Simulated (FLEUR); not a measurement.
**Magnetic state of EuZn2As2 from several starts**

Aim: find out whether EuZn2As2 carries moments, and which collinear order costs least.

Calculated with FLEUR MaX-R8.1; PBE with U = 6 eV on Eu f; all-electron FLAPW, Dirac cores, scalar-relativistic bands.

The experiments to compare with:

“Canted antiferromagnetic order in EuZn2As2 single crystals” (2022, pmc:9427830) reports for EuZn2As2, trigonal, by VSM magnetization (single crystal from Sn flux, 2 K): moment (saturation moment per Eu) 7 μB [field-saturated moment, given as a rounded value matching the Eu2+ expectation].

Report form: the programs' logs are mostly left out.

## 1. The starting structure

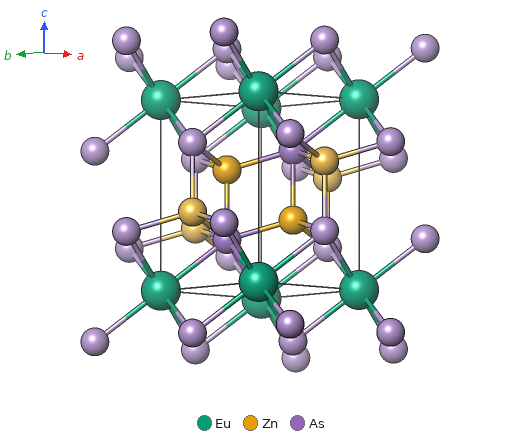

The cell as given, from a free direction (europium teal, zinc orange, arsenic purple). Some periodic images of atoms are drawn too.

Coordinates:

```xyz
5
Lattice="4.2070 0.0000 0.0000 -2.1035 3.6434 0.0000 0.0000 0.0000 7.0876" Properties=species:S:1:pos:R:3 pbc="T T T"
Eu    0.0000    0.0000    0.0000
Zn    2.1035    1.2145    2.6047
Zn    0.0000    2.4289    4.4829
As    2.1035    1.2145    5.1956
As    0.0000    2.4289    1.8920
```

The cell comes from a database of computed structures and need not be the stable phase.

## 2. Order 1, typed as ferro +

The parallel start is the test of whether parallel moments hold. The U counters the self-interaction that shrinks the moments of a localised shell.

The file n_mmp_mat seeds the f occupations with whole cubic orbitals by Hund's first rule, so that the U acts from the first pass. inpgen writes inp.xml from crystal.txt; cutoffs, mixing, functional, smearing and local orbitals are then set in the file. The k list default-1 (kpts.xml, not shown) is a Γ-centred 10×10×6 mesh; where the ranks do not divide the number of points, some are split in two of half the weight.

Input file inp.xml:

```
<?xml version="1.0" encoding="UTF-8" standalone="no"?>
<fleurInput fleurInputVersion="0.39">
   <comment>
      EuZn2As2
   </comment>
   <calculationSetup>
      <cutoffs Kmax="3.6" Gmax="10.8" GmaxXC="10.8" numbands="0"/>
      <scfLoop itmax="120" minDistance="0.0001" maxIterBroyd="15" imix="Anderson" alpha="0.05" precondParam="0.0" spinf="2.0" sdNocoIR="T"/>
      <coreElectrons ctail="T" frcor="F" kcrel="0" coretail_lmax="0"/>
      <xcFunctional name="pbe" relativisticCorrections="F"/>
      <magnetism jspins="2"/>
      <soc l_soc="F" theta="0.0" phi="0.0" spav="F"/>
      <expertModes spex="0" secvar="F"/>
      <geometryOptimization l_f="F" forcealpha="1.0" forcemix="BFGS" epsdisp="0.00001" epsforce="0.00001"/>
      <ldaU l_linMix="F" mixParam="0.05" spinf="1.0"/>
   </calculationSetup>
   <cell>
      <bzIntegration valenceElectrons="71.0" mode="hist" fermiSmearingEnergy="0.0055124">
         <kPointListSelection listName="default-1"/>
         <xi:include xmlns:xi="http://www.w3.org/2001/XInclude" href="kpts.xml"> </xi:include>
      </bzIntegration>
      <xi:include xmlns:xi="http://www.w3.org/2001/XInclude" href="sym.xml"> </xi:include>
      <bulkLattice scale="1.0">
         <bravaisMatrix>
            <row-1>    7.9500911685590090    -0.0000000000377945     0.0000000000000000</row-1>
            <row-2>   -3.9750455842606076     6.8849809143768255     0.0000000000000000</row-2>
            <row-3>    0.0000000000000000     0.0000000000000000    13.3936180668266296</row-3>
         </bravaisMatrix>
      </bulkLattice>
   </cell>
   <atomSpecies>
      <species name="Europium (7.001" element="Eu" atomicNumber="63">
         <mtSphere radius="2.8" gridPoints="925" logIncrement="0.014"/>
         <atomicCutoffs lmax="10" lnonsphr="8"/>
         <electronConfig flipSpins="F">
            <coreConfig>(1s1/2) (2s1/2) (2p1/2) (2p3/2) (3s1/2) (3p1/2) (3p3/2) (4s1/2) (3d3/2) (3d5/2) (4p1/2) (4p3/2) (4d3/2) (4d5/2)</coreConfig>
            <valenceConfig>(5s1/2) (5p1/2) (5p3/2) (6s1/2) (4f5/2) (4f7/2)</valenceConfig>
            <stateOccupation state="(4f5/2)" spinUp="3.0" spinDown="0.0"/>
            <stateOccupation state="(4f7/2)" spinUp="4.0" spinDown="0.0"/>
         </electronConfig>
         <energyParameters s="6" p="6" d="5" f="4"/>
         <ldaU l="3" U="6.0" J="0.0" l_amf="F"/>
         <lo type="SCLO" l="0" n="5" eDeriv="0"/>
         <lo type="SCLO" l="1" n="5" eDeriv="0"/>
      </species>
      <species name="Zinc (Zn)" element="Zn" atomicNumber="30">
         <mtSphere radius="2.33" gridPoints="771" logIncrement="0.016"/>
         <atomicCutoffs lmax="8" lnonsphr="6"/>
         <electronConfig flipSpins="F">
            <coreConfig>(1s1/2) (2s1/2) (2p1/2) (2p3/2) (3s1/2) (3p1/2) (3p3/2)</coreConfig>
            <valenceConfig>(4s1/2) (3d3/2) (3d5/2)</valenceConfig>
         </electronConfig>
         <energyParameters s="4" p="4" d="3" f="4"/>
      </species>
      <species name="Arsenic (As)" element="As" atomicNumber="33">
         <mtSphere radius="2.33" gridPoints="771" logIncrement="0.016"/>
         <atomicCutoffs lmax="8" lnonsphr="6"/>
         <electronConfig flipSpins="F">
            <coreConfig>(1s1/2) (2s1/2) (2p1/2) (2p3/2) (3s1/2) (3p1/2) (3p3/2)</coreConfig>
            <valenceConfig>(4s1/2) (3d3/2) (3d5/2) (4p1/2) (4p3/2)</valenceConfig>
            <stateOccupation state="(4p1/2)" spinUp="0.500000" spinDown="0.500000"/>
            <stateOccupation state="(4p3/2)" spinUp="1.000000" spinDown="1.000000"/>
         </electronConfig>
         <energyParameters s="4" p="4" d="3" f="4"/>
      </species>
   </atomSpecies>
   <atomGroups>
      <atomGroup species="Europium (7.001">
         <relPos label="                   1">.0000000000 .0000000000 .0000000000</relPos>
         <force calculate="T" relaxXYZ="TTT"/>
      </atomGroup>
      <atomGroup species="Zinc (Zn)">
         <relPos label="                   2">-1.000/3.000 1.000/3.000 .3675067300</relPos>
         <relPos label="                   3">1.000/3.000 -1.000/3.000 -.3675067300</relPos>
         <force calculate="T" relaxXYZ="TTT"/>
      </atomGroup>
      <atomGroup species="Arsenic (As)">
         <relPos label="                   4">-1.000/3.000 1.000/3.000 -.2669468700</relPos>
         <relPos label="                   5">1.000/3.000 -1.000/3.000 .2669468700</relPos>
         <force calculate="T" relaxXYZ="TTT"/>
      </atomGroup>
   </atomGroups>
   <output dos="F" band="F" slice="F">
      <bandDOS minEnergy="-.5*Htr" maxEnergy="0.5*Htr" sigma="0.015" storeEVData="T"/>
      <plotting iplot="0" polar="F">
         <plot TwoD="T" vec1="  1.0  0.0  0.0" vec2="  0.0  1.0  0.0" vec3="  0.0  0.0  1.0" zero="  0.0  0.0  0.0" file="plot"/>
      </plotting>
      <moessbauerParams electricFieldGradient="F" isomerShift="F" coreHyperfine="F" valenceHyperfine="F"/>
   </output>
</fleurInput>
```

Input file crystal.txt:

```
EuZn2As2
&input film=F cartesian=F /
4.20700707106  -0.00000000002  0.00000000000
-2.10350353552  3.64337499744  0.00000000000
0.00000000000  0.00000000000  7.08759745260
1.8897261246
1.0 1.0 1.0

5
63 0.00000000000  0.00000000000  0.00000000000 : 7.001
30 0.66666666667  0.33333333333  0.36750673000
30 0.33333333333  0.66666666667  0.63249327000
33 0.66666666667  0.33333333333  0.73305313000
33 0.33333333333  0.66666666667  0.26694687000

&kpt div1=10 div2=10 div3=6 gamma=T /
```

The run is started by

```
> OMP_NUM_THREADS=1 inpgen -f crystal.txt > inpgen.log  # inp.xml is then edited as shown
> OMP_NUM_THREADS=1 mpirun -n 4 fleur_MPI > fleur.log
```

The job ended after 2.1 min (4 MPI ranks of Arm Neoverse V1, shared host; peak memory 0.37 GiB; 8.3 min of CPU time).

Spin moment in the muffin-tin sphere by atom:

```tsv
atom	spin moment in the muffin-tin sphere (μB)
Eu1	6.96
Zn2	-0.01
Zn3	-0.01
As4	-0.03
As5	-0.03
```

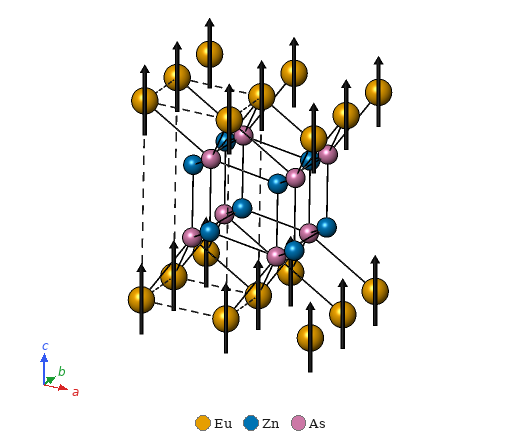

Spin moment in the muffin-tin sphere as arrows, the longest 6.96 μB. Up and down stand for the sign. Arrows give size and sign along the axis of quantisation, drawn up and down the page. Bonds to atoms that aren't drawn are left out. 2×2×1 cells are drawn. Some periodic images of atoms are drawn too.

Numbers from this step:

- free energy: -516118.7853 eV
- program's band gap on this mesh (in a metal only a level spacing): 0.2745 eV
- magnetization: 6.998 μB
- final state: ferromagnetic

After 19 cycles the largest moment stands at 6.96 μB.

## 3. Order 2, typed as antiferro q=(0,1/2,0) +-

Another pattern of signs weighs the neighbour shells otherwise.

The cell is doubled to 10 atoms to hold this order. The mesh is halved along the doubled vector, so that both cells sample the same points. The k list default-1 (kpts.xml, not shown) is a Γ-centred 10×5×6 mesh.

inp.xml: that of step 2 with these lines changed.

```diff
@@ -17,3 +17,3 @@
    <cell>
-      <bzIntegration valenceElectrons="71.0" mode="hist" fermiSmearingEnergy="0.0055124">
+      <bzIntegration valenceElectrons="142.0" mode="hist" fermiSmearingEnergy="0.0055124">
          <kPointListSelection listName="default-1"/>
@@ -24,4 +24,4 @@
          <bravaisMatrix>
-            <row-1>    7.9500911685590090    -0.0000000000377945     0.0000000000000000</row-1>
-            <row-2>   -3.9750455842606076     6.8849809143768255     0.0000000000000000</row-2>
+            <row-1>    7.9500911686345983    -0.0000000000566918     0.0000000000000000</row-1>
+            <row-2>   -7.9500911685212152    13.7699618286591647     0.0000000000000000</row-2>
             <row-3>    0.0000000000000000     0.0000000000000000    13.3936180668266296</row-3>
@@ -39,2 +39,16 @@
             <stateOccupation state="(4f7/2)" spinUp="4.0" spinDown="0.0"/>
+         </electronConfig>
+         <energyParameters s="6" p="6" d="5" f="4"/>
+         <ldaU l="3" U="6.0" J="0.0" l_amf="F"/>
+         <lo type="SCLO" l="0" n="5" eDeriv="0"/>
+         <lo type="SCLO" l="1" n="5" eDeriv="0"/>
+      </species>
+      <species name="Europium (-7.001" element="Eu" atomicNumber="63">
+         <mtSphere radius="2.8" gridPoints="925" logIncrement="0.014"/>
+         <atomicCutoffs lmax="10" lnonsphr="8"/>
+         <electronConfig flipSpins="F">
+            <coreConfig>(1s1/2) (2s1/2) (2p1/2) (2p3/2) (3s1/2) (3p1/2) (3p3/2) (4s1/2) (3d3/2) (3d5/2) (4p1/2) (4p3/2) (4d3/2) (4d5/2)</coreConfig>
+            <valenceConfig>(5s1/2) (5p1/2) (5p3/2) (6s1/2) (4f5/2) (4f7/2)</valenceConfig>
+            <stateOccupation state="(4f5/2)" spinUp="0.0" spinDown="3.0"/>
+            <stateOccupation state="(4f7/2)" spinUp="0.0" spinDown="4.0"/>
          </electronConfig>
@@ -71,5 +85,14 @@
       </atomGroup>
+      <atomGroup species="Europium (-7.001">
+         <relPos label="                   2">.0000000000 1.000/2.000 .0000000000</relPos>
+         <force calculate="T" relaxXYZ="TTT"/>
+      </atomGroup>
       <atomGroup species="Zinc (Zn)">
-         <relPos label="                   2">-1.000/3.000 1.000/3.000 .3675067300</relPos>
-         <relPos label="                   3">1.000/3.000 -1.000/3.000 -.3675067300</relPos>
+         <relPos label="                   3">-1.000/3.000 1.000/6.000 .3675067300</relPos>
+         <relPos label="                   6">1.000/3.000 -1.000/6.000 -.3675067300</relPos>
+         <force calculate="T" relaxXYZ="TTT"/>
+      </atomGroup>
+      <atomGroup species="Zinc (Zn)">
+         <relPos label="                   4">-1.000/3.000 -1.000/3.000 .3675067300</relPos>
+         <relPos label="                   5">1.000/3.000 1.000/3.000 -.3675067300</relPos>
          <force calculate="T" relaxXYZ="TTT"/>
@@ -77,4 +100,9 @@
       <atomGroup species="Arsenic (As)">
-         <relPos label="                   4">-1.000/3.000 1.000/3.000 -.2669468700</relPos>
-         <relPos label="                   5">1.000/3.000 -1.000/3.000 .2669468700</relPos>
+         <relPos label="                   7">-1.000/3.000 1.000/6.000 -.2669468700</relPos>
+         <relPos label="                  10">1.000/3.000 -1.000/6.000 .2669468700</relPos>
+         <force calculate="T" relaxXYZ="TTT"/>
+      </atomGroup>
+      <atomGroup species="Arsenic (As)">
+         <relPos label="                   8">-1.000/3.000 -1.000/3.000 -.2669468700</relPos>
+         <relPos label="                   9">1.000/3.000 1.000/3.000 .2669468700</relPos>
          <force calculate="T" relaxXYZ="TTT"/>
```

Input file crystal.txt:

```
EuZn2As2
&input film=F cartesian=F /
4.20700707110  -0.00000000003  0.00000000000
-4.20700707104  7.28674999483  0.00000000000
0.00000000000  0.00000000000  7.08759745260
1.8897261246
1.0 1.0 1.0

10
63 0.00000000000  0.00000000000  0.00000000000 : 7.001
63 0.00000000000  0.50000000000  0.00000000000 : -7.001
30 0.66666666500  0.16666666500  0.36750673000
30 0.66666666500  0.66666666500  0.36750673000
30 0.33333333500  0.33333333500  0.63249327000
30 0.33333333500  0.83333333500  0.63249327000
33 0.66666666500  0.16666666500  0.73305313000
33 0.66666666500  0.66666666500  0.73305313000
33 0.33333333500  0.33333333500  0.26694687000
33 0.33333333500  0.83333333500  0.26694687000

&kpt div1=10 div2=5 div3=6 gamma=T /
```

Run time: 29 min. Hardware: 4 MPI ranks; peak memory 1.4 GiB; 1.9 h of CPU time.

Spin moment in the muffin-tin sphere by atom:

```tsv
atom	spin moment in the muffin-tin sphere (μB)
Eu1	6.96
Eu2	-6.96
Zn3	0.00
Zn4	0.00
Zn5	0.00
Zn6	0.00
As7	0.00
As8	0.00
As9	0.00
As10	0.00
```

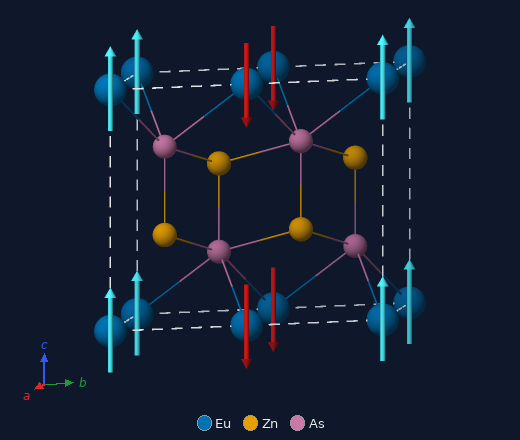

Spin moment in the muffin-tin sphere as arrows, the longest 6.96 μB. Up and down stand for the sign. Arrows give size and sign along the axis of quantisation, drawn up and down the page. The two directions have two colours. Bonds to atoms that aren't drawn are left out. Some periodic images of atoms are drawn too.

Numbers from this step:

```
free energy                                                       : -1032237.5665 eV
program's band gap on this mesh (in a metal only a level spacing) : 0.4177 eV
magnetization                                                     : 0 μB
final state                                                       : antiferromagnetic
```

It lies 2.06 meV a seeded atom over the first start, and its largest moment is 6.96 μB against 6.96 μB.

## 4. The states side by side

Free energies are divided by the number of seeded atoms, so that cells of unlike size compare. Wavevectors q in the names are fractions of the primitive cell's reciprocal vectors.

Orders:

```tsv
start	final state	typed order kept	energy over the lowest (meV a seeded atom)	largest sphere moment (μB)	net moment (μB a primitive cell)	mesh matched	CPU time (s)
ferro +	ferromagnetic	yes	0	6.956	6.998	yes	499.9
antiferro q=(0,1/2,0) +-	antiferromagnetic	yes	2.063	6.958	0	yes	6845
```

## 5. Spin–orbit coupling, moments along [001]

Spin–orbit coupling ties the spins to the lattice and lets orbital moments form.

A new self-consistent run of the start ferro +, with the moments along z. Here n_mmp_mat seeds f states of whole m by Hund's three rules. The k list default-1 (kpts.xml, not shown) is a Γ-centred 10×10×6 mesh.

inp.xml: that of step 2 with these lines changed.

```diff
@@ -6,3 +6,3 @@
    <calculationSetup>
-      <cutoffs Kmax="3.6" Gmax="10.8" GmaxXC="10.8" numbands="0"/>
+      <cutoffs Kmax="3.6" Gmax="10.8" GmaxXC="10.8" numbands="171"/>
       <scfLoop itmax="120" minDistance="0.0001" maxIterBroyd="15" imix="Anderson" alpha="0.05" precondParam="0.0" spinf="2.0" sdNocoIR="T"/>
@@ -11,3 +11,3 @@
       <magnetism jspins="2"/>
-      <soc l_soc="F" theta="0.0" phi="0.0" spav="F"/>
+      <soc l_soc="T" theta="0.0" phi="0.0" spav="F"/>
       <expertModes spex="0" secvar="F"/>
```

crystal.txt: that of step 2 with these lines changed.

```diff
@@ -15,2 +15,3 @@
 
+&soc 0.0000000 0.0000000 /
 &kpt div1=10 div2=10 div3=6 gamma=T /
```

Wall time 13 min (4 MPI ranks); peak memory 1.1 GiB.

Spin moment in the muffin-tin sphere by atom:

```tsv
atom	spin moment in the muffin-tin sphere (μB)
Eu1	6.95
Zn2	-0.01
Zn3	-0.01
As4	-0.03
As5	-0.03
```

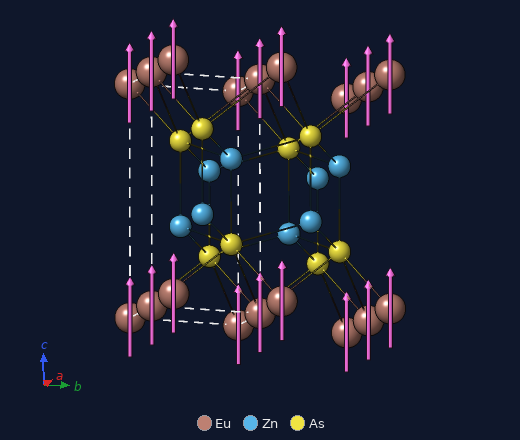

Spin moment in the muffin-tin sphere as arrows, the longest 6.95 μB. Up and down stand for the sign. Arrows give size and sign along the axis of quantisation, drawn up and down the page. Bonds to atoms that aren't drawn are left out. 2×2×1 cells are drawn. Some periodic images of atoms are drawn too.

This step gave:

```
free energy                                                       : -516119.1307 eV
program's band gap on this mesh (in a metal only a level spacing) : 0.2024 eV
magnetization                                                     : 6.991 μB
final state                                                       : ferromagnetic
orbital moment along the spin                                     : -0.01288 μB
```

Orbital moment in the sphere, along the spin axis by atom:

```tsv
atom	orbital moment in the sphere, along the spin axis (μB)
Eu1	-0.0129
Zn2	0.0001
Zn3	0.0001
As4	0.0000
As5	0.0000
```

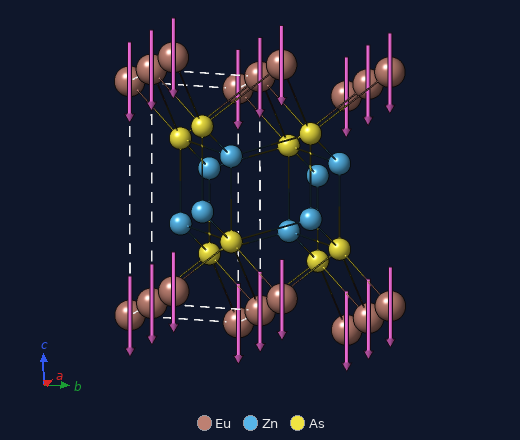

Orbital moment in the sphere, along the spin axis as arrows, the longest 0.0129 μB. Up and down stand for the sign. Arrows give size and sign along the axis of quantisation, drawn up and down the page. Bonds to atoms that aren't drawn are left out. 2×2×1 cells are drawn. Some periodic images of atoms are drawn too.

## 6. What came out

| Quantity | Value |
| --- | --- |
| lowest state found | ferromagnetic (typed ferro +) |
| largest site spin moment | 6.96 μB |
| next finished state | antiferromagnetic, 2.06 meV a seeded atom higher |
| orbital moment on the atom of largest spin, along its spin (spin–orbit run) | -0.0129 μB |
| spin plus orbital moment | Eu 6.94 μB |

In words: The lowest state found is ferromagnetic, reached from the start ferro +, with moments up to 6.96 μB. The two lowest states lie so close that the mesh, the functional or spin–orbit coupling could swap them. The shell is near half filling, where Hund's rules give no orbital moment. Only 2 starts were tried; other patterns of signs, canted and longer-period orders were not. The f shell is half filled, so the spin-only picture is fair.

Computed beside measured:

| quantity | measured | PBE with U = 6 eV on Eu f, spin plus orbital |
| --- | --- | --- |
| moment (Eu) (μB) | 7 | 6.94 (-0.9 %) |

Measured values from pmc:9427830 (2022).

How well it matches: The moment is off by -0.9 %. No cell relaxation is part of this session.

[Logs and program files are shortened in this print: banners, set-up blocks, solver, clock and traceback lines can be left out without a mark of their own.]

[Logs are printed without paths, hosts, clocks, repeated set-up lines and the standing remarks that a program may print on its own settings, such as how far it seeks lower states.]

[Hosts, paths, dates, database ids (printed as entryN), source tags and the programs' standing remarks are cut or masked in the printed files.]

[Where a cell is said to come from a database of computed structures, the database is the Materials Project.]
